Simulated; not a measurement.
# TaN (Fm-3m): free strain along [111] against strain, fitted and tested on a withheld row

System: TaN (Fm-3m), 1 N and 1 Ta in the cell. From the study “TaN (Fm-3m) under biaxial strain in the (111) plane”.

Method: DFT PBEsol, scalar-relativistic, plane waves, PAW; PAW set soft_1. Settings shared by all rows: cutoff 420 eV, 16×16×16 k-mesh. Spin-orbit coupling is left out, which can matter for the heavy elements here. The PAW files were made for PBE; the program adapts parts of them to the functional of the run, but their partial waves stay those of PBE, an approximation that was not tested in this session. Only the zone centre was solved, so an instability at another wavevector cannot show here.

Stress is positive in compression; energies are extrapolated to zero smearing, and E0 is that at rest; the edges not held and the atoms are relaxed in each cell; all runs use 16×16×16 k points and Methfessel-Paxton smearing of 0.2 eV.

Computed values, one withheld:

```
strain (%)  free strain along [111] (%)
        -4                         6.14
        -3                         4.60
        -2                            ?
        -1                         1.57
         0                         0.00
         1                        -1.48
         2                        -2.76
         3                        -3.88
         4                        -4.89
```

**Question.** Choose a law, fit it, and give the withheld free strain along [111] (strain = -2 %).

**Law.** A free edge answers a strain in proportion at first, so a cubic holds the ratio and its change. In symbols, y = c0 + c1 x + c2 x² + c3 x³, both in %, with free strain along [111] in %.

**Fit.** Least squares on 8 rows gives c0 = 0.0049254, c1 = -1.4872, c2 = 0.038914 and c3 = 0.0069859.

```
strain (%)  computed     fit  computed − fit
        -4      6.14   6.129           0.011
        -3      4.60   4.628          -0.028
        -1      1.57   1.524           0.046
         0      0.00   0.005          -0.005
         1     -1.48  -1.436          -0.044
         2     -2.76  -2.758          -0.002
         3     -3.88  -3.918           0.038
         4     -4.89  -4.874          -0.016
```

At zero strain the ratio is −c1 = 1.49, the biaxial relaxation ratio of this plane.

**Prediction.** At strain = -2 % the law predicts 3.079 %. The computed value is 3.05 %, 0.029 below the prediction (0.9 % of it). The row lies between fitted rows, so this is an interpolation. The miss is about equal to the rms residual of the fit, 0.029.

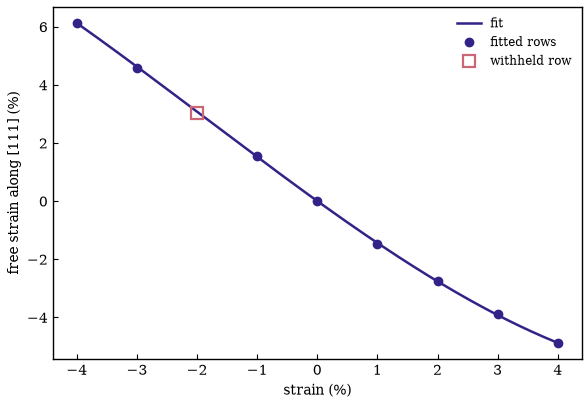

The rows, the fitted law and the withheld row.

Measured cost of this study's runs, whether or not they are used above (PBEsol, TaN, 2 atoms, k-mesh 16×16×16, cutoff 420 eV), all on 4 threads of Intel Xeon Platinum 8488C (Sapphire Rapids), shared host:

| run | runs | wall time |
| --- | --- | --- |
| cell relaxation | 10 | 1.5 to 11 s each |
| DFPT phonons | 9 | 6.2 to 17 s each |

[Logs are printed without paths, hosts, clocks, repeated set-up lines and the standing remarks that a program may print on its own settings, such as how far it seeks lower states.]

[Hosts, paths, dates, database ids (printed as entryN), source tags and the programs' standing remarks are cut or masked in the printed files.]
